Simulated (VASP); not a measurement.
**Gap, carriers and strain in Be2C**

Aim: the gap of Be2C, the masses at its band edges and their response to strain. The start is a cell from a database of measured crystal structures.

Main program and level: VASP 6.6.1; LDA; plane waves and PAW (Be, C), in the first sound run; inputs show where later runs differ.

The database entry behind the starting cell differs from later determinations by our own check (0.1 to 0.3 % short, probably kX units), so it need not match the best structure at ambient conditions.

## 1. Starting point

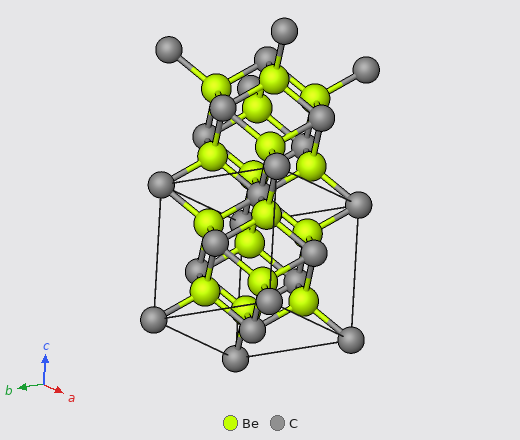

The cell as given, from a free direction (beryllium green, carbon grey). 1×1×2 cells are drawn. This picture shows the conventional cell, with its axes. Some periodic images of atoms are drawn too.

Coordinates:

```cif
data_structure
_symmetry_space_group_name_H-M 'P 1'
_symmetry_Int_Tables_number 1
_cell_length_a 3.0618
_cell_length_b 3.0618
_cell_length_c 3.0618
_cell_angle_alpha 60.000
_cell_angle_beta 60.000
_cell_angle_gamma 60.000
_cell_volume 20.30
loop_
_atom_site_label
_atom_site_type_symbol
_atom_site_fract_x
_atom_site_fract_y
_atom_site_fract_z
_atom_site_occupancy
Be1 Be 0.25000 0.25000 0.25000 1
Be2 Be 0.75000 0.75000 0.75000 1
C3 C 0.00000 0.00000 0.00000 1
```

## 2. Relaxation of the atoms

The cell is kept as given; the atoms are relaxed first, so that no residual force shifts the band edges.

INCAR

```
SYSTEM = Be2C
PREC = Accurate
ENCUT = 520
EDIFF = 1E-06
NELM = 100
ISMEAR = 0
SIGMA = 0.02
LREAL = .FALSE.
ALGO = Normal
GGA = CA
NBANDS = 10
LORBIT = 11
LWAVE = .FALSE.
LCHARG = .FALSE.
KPAR = 4
IBRION = 2
NSW = 40
ISIF = 2
EDIFFG = -0.005
```

POSCAR

```
Be2C
1.0
    0.0000000000      2.1650000000      2.1650000000
    2.1650000000      0.0000000000      2.1650000000
    2.1650000000      2.1650000000      0.0000000000
Be C
2 1
Direct
    0.2500000000      0.2500000000      0.2500000000
    0.7500000000      0.7500000000      0.7500000000
    0.0000000000      0.0000000000      0.0000000000
```

KPOINTS

```
Automatic mesh
0
Gamma
12 12 12
0 0 0
```

Potentials, in the order of the species: Be and C (LDA family, release 64).

The run is started by

```console
$ mpirun -np 4 vasp_std
```

Output:

```text
[banner, memory and clock lines left out]
running    4 mpi-ranks, on    1 nodes
 distrk:  each k-point on    1 cores,    4 groups
 distr:  one band on    1 cores,    1 groups

 POSCAR found type information on POSCAR BeC
 POSCAR found :  2 types and       3 ions
 LDA part: xc-table for (Slater(with rela. corr.)+CA(PZ))
 , standard interpolation
 POSCAR, INCAR and KPOINTS ok, starting setup
 FFT: planning ... GRIDC
 FFT: planning ... GRID_SOFT
 FFT: planning ... GRID
 WAVECAR not read
 entering main loop
       N       E                     dE             d eps       ncg     rms          rms(c)
DAV:   1    -0.298565054470E+00   -0.29857E+00   -0.40722E+03  1440   0.731E+02
DAV:   2    -0.200438853294E+02   -0.19745E+02   -0.18723E+02  1934   0.109E+02
DAV:   3    -0.205942070184E+02   -0.55032E+00   -0.54859E+00  1832   0.161E+01
DAV:   4    -0.205961133304E+02   -0.19063E-02   -0.19058E-02  1720   0.101E+00
DAV:   5    -0.205961176007E+02   -0.42703E-05   -0.42702E-05  1708   0.456E-02    0.547E+00
DAV:   6    -0.194926766807E+02    0.11034E+01   -0.34562E+00  1540   0.953E+00    0.210E+00
DAV:   7    -0.194308326876E+02    0.61844E-01   -0.17766E-01  1840   0.287E+00    0.125E+00
DAV:   8    -0.194105415032E+02    0.20291E-01   -0.16640E-02  1500   0.961E-01    0.217E-01
DAV:   9    -0.194102874337E+02    0.25407E-03   -0.62068E-04  1662   0.152E-01    0.105E-01
DAV:  10    -0.194102851186E+02    0.23151E-05   -0.86594E-05  1846   0.651E-02    0.644E-03
DAV:  11    -0.194102843421E+02    0.77656E-06   -0.41693E-06  1636   0.122E-02
   1 F= -.19410284E+02 E0= -.19410284E+02  d E =-.194103E+02
 curvature:   0.00 expect dE= 0.000E+00 dE for cont linesearch  0.000E+00
 trial: gam= 0.00000 g(F)=  0.554E-49 g(S)=  0.000E+00 ort = 0.000E+00 (trialstep = 0.100E+01)
 search vector abs. value=  0.100E-09
 reached required accuracy - stopping structural energy minimisation
```

Wall time 2.8 s (4 MPI ranks of Intel Xeon 6975P-C (Granite Rapids), shared host); peak memory 0.45 GiB; 8.5 s of CPU time.

The logs omit lines about the potential files and the build; timing stands in the text.

Parts of OUTCAR (step 2):

```text
ion  position               nearest neighbor table
   1  0.250  0.250  0.250-   3 1.87   3 1.87   3 1.87   3 1.87   2 2.17   2 2.17   2 2.17   2 2.17
                             2 2.17   2 2.17
   2  0.750  0.750  0.750-   3 1.87   3 1.87   3 1.87   3 1.87   1 2.17   1 2.17   1 2.17   1 2.17
                             1 2.17   1 2.17
   3  0.000  0.000  0.000-   2 1.87   2 1.87   2 1.87   1 1.87   2 1.87   1 1.87   1 1.87   1 1.87

  LATTYP: Found a face centered cubic cell.
 ALAT       =     4.3300000000

 Subroutine GETGRP returns: Found 48 space group operations
 (whereof 48 operations were pure point group operations)

The static configuration has the point symmetry O_h .

 Found     72 irreducible k-points:

   k-points           NKPTS =     72   k-points in BZ     NKDIM =     72   number of bands    NBANDS=     10

   dimension x,y,z NGX =    24 NGY =   24 NGZ =   24
   dimension x,y,z NGXF=    48 NGYF=   48 NGZF=   48

   ENCUT  =  520.0 eV  38.22 Ry    6.18 a.u.   5.69  5.69  5.69*2*pi/ulx,y,z

   NELECT =       8.0000    total number of electrons

 k-points in reciprocal lattice and weights: Automatic mesh
   0.00000000  0.00000000  0.00000000       0.001
   0.08333333  0.00000000  0.00000000       0.005
   0.16666667  0.00000000  0.00000000       0.005
   0.25000000  0.00000000  0.00000000       0.005
   0.33333333  0.00000000  0.00000000       0.005
   0.41666667  0.00000000  0.00000000       0.005
   0.50000000  0.00000000  0.00000000       0.002
   0.08333333  0.08333333  0.00000000       0.003
   0.16666667  0.08333333  0.00000000       0.014
[...]
-0.33333333  0.50000000  0.16666667       0.007
  -0.25000000  0.50000000  0.25000000       0.003

 average (electrostatic) potential at core
       1 -29.1996       2 -29.1996       3 -50.4328

 E-fermi :   7.6276

 k-point     1 :       0.0000    0.0000    0.0000
  band No.  band energies     occupation
      1      -7.3392      2.00000
      2       7.5230      2.00000
      3       7.5230      2.00000
      4       7.5230      2.00000
      5      11.5459      0.00000
      6      11.5459      0.00000
      7      11.5459      0.00000
      8      14.3865      0.00000
      9      20.5392      0.00000
    ...

 k-point     2 :       0.0833    0.0000    0.0000
  band No.  band energies     occupation
      1      -7.2293      2.00000
      2       6.5485      2.00000
      3       7.2996      2.00000
      4       7.2996      2.00000
      5      11.8686      0.00000
      6      11.8686      0.00000
      7      12.2025      0.00000
      8      14.6201      0.00000
      9      19.7665      0.00000
    ...

 k-point     3 :       0.1667    0.0000    0.0000
  band No.  band energies     occupation
      1      -6.9022      2.00000
      2       4.6834      2.00000
      3       6.8241      2.00000
      4       6.8241      2.00000
      5      12.5182      0.00000
      6      12.5182      0.00000
      7      13.1059      0.00000
      8      15.2813      0.00000
      9      18.8135      0.00000
    ...

  Total       -1.0229878     -1.0229878     -1.0229878      0.0000000     -0.0000000     -0.0000000
  in kB      -80.7564724    -80.7564724    -80.7564724      0.0000000     -0.0000000     -0.0000000
  external PRESSURE =     -80.7564724 kB  Pullay stress =       0.0000000 kB

  energy-cutoff  :      520.00
  volume of cell :       20.30
      direct lattice vectors                 reciprocal lattice vectors
     0.000000000  2.165000000  2.165000000    -0.230946882  0.230946882  0.230946882
     2.165000000  0.000000000  2.165000000     0.230946882 -0.230946882  0.230946882
     2.165000000  2.165000000  0.000000000     0.230946882  0.230946882 -0.230946882

 POSITION                                       TOTAL-FORCE (eV/Angst)
 -----------------------------------------------------------------------------------
      1.08250      1.08250      1.08250        -0.000000     -0.000000     -0.000000
      3.24750      3.24750      3.24750         0.000000      0.000000      0.000000
      0.00000      0.00000      0.00000         0.000000      0.000000      0.000000
 -----------------------------------------------------------------------------------
    total drift:                               -0.000000      0.000000     -0.000000

  FREE ENERGIE OF THE ION-ELECTRON SYSTEM (eV)
  ---------------------------------------------------
  free  energy   TOTEN  =       -19.4102843421 eV

  energy  without entropy=      -19.4102843421  energy(sigma->0) =      -19.41028434

 reached required accuracy - stopping structural energy minimisation

 total charge
# of ion       s       p       d       tot
------------------------------------------
    1        0.423   0.843   0.000   1.266
    2        0.423   0.843   0.000   1.266
    3        0.795   1.701   0.000   2.496
--------------------------------------------------
tot          1.642   3.386   0.000   5.028

[... 3 further parts left out ...]
```

The gap is read on the k-mesh alone, so it is an upper bound where the band edges lie off the mesh. The run keeps the 48 symmetry operations of its start, so it cannot find a distortion of lower symmetry.

The forces vanish from the start, and no atom moves.

Numbers from this step:

```yaml
electronic_cycles: 11
electrons: 8
bands: 10
irreducible_k_points: 72
symmetry_operations: 48
free_energy_toten: -19.41 eV
fermi_energy: 7.628 eV
pressure: -8.076 GPa
metallic: no
valence_top_at_k: 0, 0, 0
conduction_bottom_at_k: 0.5, 0.5, 0
least_direct_gap_at_k: 0, 0, 0
gap_on_the_k_mesh: 1.177 eV
least_direct_gap_on_the_k_mesh: 4.023 eV
```

## 3. Bands on a dense mesh

A dense even mesh and a path are solved together, since either alone can miss a band edge.

INCAR, as its differences from that of step 2:

```diff
@@ -10,3 +10,3 @@
 GGA = CA
-NBANDS = 10
+NBANDS = 17
 LORBIT = 11
@@ -15,5 +15,2 @@
 KPAR = 4
-IBRION = 2
-NSW = 40
 ISIF = 2
-EDIFFG = -0.005
```

POSCAR is that of step 2.

KPOINTS

```
Automatic mesh
0
Gamma
16 16 16
0 0 0
```

KPOINTS_OPT

```
Line mode
24
Line-mode
Reciprocal
  0.00000000   0.00000000   0.00000000 GAMMA
  0.50000000   0.00000000   0.50000000 X

  0.50000000   0.00000000   0.50000000 X
  0.50000000   0.25000000   0.75000000 W

  0.50000000   0.25000000   0.75000000 W
  0.37500000   0.37500000   0.75000000 K

  0.37500000   0.37500000   0.75000000 K
  0.00000000   0.00000000   0.00000000 GAMMA

  0.00000000   0.00000000   0.00000000 GAMMA
  0.50000000   0.50000000   0.50000000 L

  0.50000000   0.50000000   0.50000000 L
  0.62500000   0.25000000   0.62500000 U

  0.62500000   0.25000000   0.62500000 U
  0.50000000   0.25000000   0.75000000 W

  0.50000000   0.25000000   0.75000000 W
  0.50000000   0.50000000   0.50000000 L

  0.50000000   0.50000000   0.50000000 L
  0.37500000   0.37500000   0.75000000 K

  0.62500000   0.25000000   0.62500000 U
  0.50000000   0.00000000   0.50000000 X
```

The run is started by

```console
$ mpirun -np 4 vasp_std
```

Output:

```text
[... set-up lines as in an earlier step ...]
 entering main loop
       N       E                     dE             d eps       ncg     rms          rms(c)
DAV:   1    -0.263056036808E+00   -0.26306E+00   -0.37090E+03  4938   0.428E+02
DAV:   2    -0.201226614699E+02   -0.19860E+02   -0.18984E+02  6569   0.910E+01
DAV:   3    -0.205953322623E+02   -0.47267E+00   -0.47071E+00  5672   0.100E+01
DAV:   4    -0.205961143154E+02   -0.78205E-03   -0.78198E-03  6320   0.488E-01
DAV:   5    -0.205961152379E+02   -0.92249E-06   -0.92245E-06  5689   0.168E-02    0.547E+00
DAV:   6    -0.194921495708E+02    0.11040E+01   -0.27869E+00  5293   0.561E+00    0.206E+00
DAV:   7    -0.194310456317E+02    0.61104E-01   -0.16780E-01  6131   0.179E+00    0.128E+00
DAV:   8    -0.194107837245E+02    0.20262E-01   -0.11827E-02  5701   0.611E-01    0.286E-01
DAV:   9    -0.194103000356E+02    0.48369E-03   -0.74929E-04  5805   0.125E-01    0.125E-01
DAV:  10    -0.194102860729E+02    0.13963E-04   -0.10042E-04  5789   0.470E-02    0.500E-03
DAV:  11    -0.194102857209E+02    0.35200E-06   -0.15163E-06  5033   0.632E-03
   1 F= -.19410286E+02 E0= -.19410286E+02  d E =-.335025E-16
 Start KPOINTS_OPT (optional k-point list driver)
k-point batch [1-145\240]
       N       E                     dE             ncg
DAV:   1     0.447401571629E+04   -0.35832E+05     4930
DAV:   2     0.162994839403E+04   -0.28441E+04     6522
DAV:   3     0.156578486268E+04   -0.64164E+02     5746
DAV:   4     0.156569864612E+04   -0.86217E-01     6431
DAV:   5     0.156569853039E+04   -0.11573E-03     6104
DAV:   6     0.156569853014E+04   -0.24929E-06     5408
k-point batch [146-240\240]
       N       E                     dE             ncg
DAV:   1     0.150292693904E+05   -0.33405E+05     3230
DAV:   2     0.132101637162E+05   -0.18191E+04     4356
DAV:   3     0.131734509525E+05   -0.36713E+02     3893
DAV:   4     0.131734054423E+05   -0.45510E-01     4434
DAV:   5     0.131734053984E+05   -0.43939E-04     4104
DAV:   6     0.131734053983E+05   -0.56029E-07     3849
```

It took 9.6 s on 4 MPI ranks; peak memory 0.66 GiB.

OUTCAR, selected parts (step 3):

```text
The static configuration has the point symmetry O_h .

 Found    145 irreducible k-points:

   k-points           NKPTS =    145   k-points in BZ     NKDIM =    145   number of bands    NBANDS=     17

   NELECT =       8.0000    total number of electrons

 E-fermi :   7.6256

 k-point     1 :       0.0000    0.0000    0.0000
  band No.  band energies     occupation
      1      -7.3392      2.00000
      2       7.5232      2.00000
      3       7.5232      2.00000
      4       7.5232      2.00000
      5      11.5458      0.00000
      6      11.5458      0.00000
      7      11.5458      0.00000
      8      14.3866      0.00000
      9      20.5391      0.00000
    ...

 k-point     2 :       0.0625    0.0000    0.0000
  band No.  band energies     occupation
      1      -7.2773      2.00000
      2       6.9322      2.00000
      3       7.3917      2.00000
      4       7.3917      2.00000
      5      11.7355      0.00000
      6      11.7355      0.00000
      7      11.9598      0.00000
      8      14.5176      0.00000
      9      20.0462      0.00000
    ...

  Total       -1.0240319     -1.0240319     -1.0240319      0.0000000      0.0000000     -0.0000000
  in kB      -80.8388934    -80.8388934    -80.8388934      0.0000000      0.0000000     -0.0000000
  external PRESSURE =     -80.8388934 kB  Pullay stress =       0.0000000 kB

 POSITION                                       TOTAL-FORCE (eV/Angst)
 -----------------------------------------------------------------------------------
      1.08250      1.08250      1.08250        -0.000000      0.000000     -0.000000
      3.24750      3.24750      3.24750         0.000000     -0.000000      0.000000
      0.00000      0.00000      0.00000        -0.000000     -0.000000      0.000000
 -----------------------------------------------------------------------------------
    total drift:                               -0.000000     -0.000000      0.000000

  FREE ENERGIE OF THE ION-ELECTRON SYSTEM (eV)
  ---------------------------------------------------
  free  energy   TOTEN  =       -19.4102857209 eV

  energy  without entropy=      -19.4102857209  energy(sigma->0) =      -19.41028572

[... 7 parts as in an earlier step ...]

[... 6 further parts left out ...]
```

This step gave:

```yaml
bands: 17
irreducible_k_points: 145
fermi_energy: 7.626 eV
pressure: -8.084 GPa
least_gap_on_mesh_and_path: 1.176 eV
least_direct_gap_on_mesh_and_path: 4.023 eV
```

The electronic bands at the labelled points (eV, zero at the valence-band top; v1 is the highest filled band, c1 the lowest empty one):

```csv
point,v3,v2,v1,c1,c2,c3,c4
Γ,0.00,0.00,0.00,4.02,4.02,4.02,6.86
X,-6.69,-4.74,-4.74,1.18,5.80,13.08,13.08
W,-6.28,-5.86,-5.86,5.67,8.11,9.50,9.50
K,-6.84,-6.23,-4.00,3.31,8.29,11.46,11.46
Γ,0.00,0.00,0.00,4.02,4.02,4.02,6.86
L,-8.68,-1.84,-1.84,4.92,4.92,7.12,9.71
U,-6.84,-6.23,-4.00,3.31,8.29,11.46,11.46
W,-6.28,-5.86,-5.86,5.67,8.11,9.50,9.50
L,-8.68,-1.84,-1.84,4.92,4.92,7.12,9.71
K,-6.84,-6.23,-4.00,3.31,8.29,11.46,11.46
jump to U,-6.84,-6.23,-4.00,3.31,8.29,11.46,11.46
X,-6.69,-4.74,-4.74,1.18,5.80,13.08,13.08
```

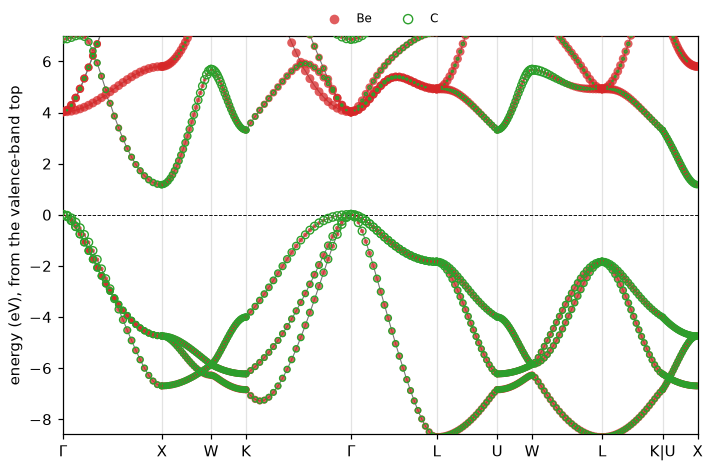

Electronic bands along the path; dots are coloured as in the legend, and their area grows with the weight.

The path shows an indirect gap of 1.18 eV (valence top at Γ, conduction bottom at X). The least direct gap is 4.02 eV.

[end of part 1 of 6]

[Lines on the potential files, build, host, timing and source positions are cut from VASP's logs without a mark.]

[Logs are printed without paths, hosts, clocks, repeated set-up lines and the standing remarks that a program may print on its own settings, such as how far it seeks lower states.]

[Hosts, paths, dates, database ids (printed as entryN), source tags and the programs' standing remarks are cut or masked in the printed files.]

[In band tables of VASP the shares of atoms and orbitals are scaled to a sum of 1 inside the atoms' spheres.]
